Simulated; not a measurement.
# Resistivity of PtTe₂ from phonon scattering

Moncheite (PtTe₂, space group P3̄m1, No. 164), a = 4.092 Å and c = 5.354 Å. Computed with PBE: phonons by linear response on 3 × 3 × 2 wavevectors and couplings interpolated to a 12 × 12 × 8 mesh, at the computed lattice constants.

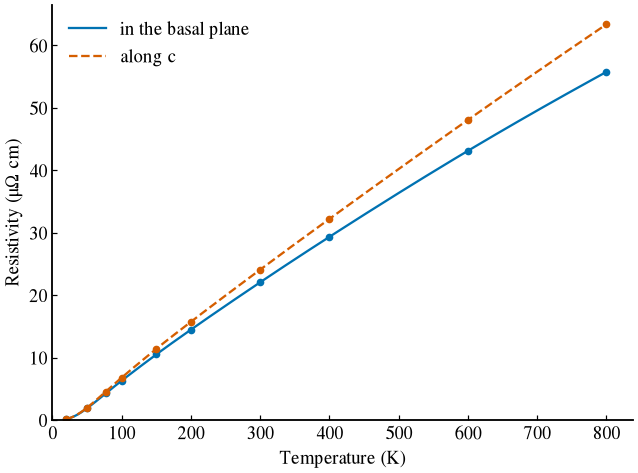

At 300 K scattering by phonons gives 22.1 μΩ cm in the basal plane and 24.1 μΩ cm along c. Above room temperature the resistivity in the basal plane rises as T to the power 0.95, almost in proportion to T. Between the two finest meshes of electron states the mean over directions at 300 K still changes by 7 %. Impurities, defects and surfaces, which add to the resistivity of a real sample, are left out.

Spin–orbit coupling is left out; with Pt in the crystal it can change these values noticeably.

Its layers are held together partly by dispersion forces, which PBE leaves out, so spacings and soft modes between them are uncertain.

Measured cost: 14 min on 4 threads of Arm Neoverse V2, shared host (DFPT phonons and electron-phonon coupling, PBE, Te2Pt, 3 atoms, k-mesh 9×9×6, cutoff 420 eV, q-mesh 3×3×2, dense mesh 12×12×8).
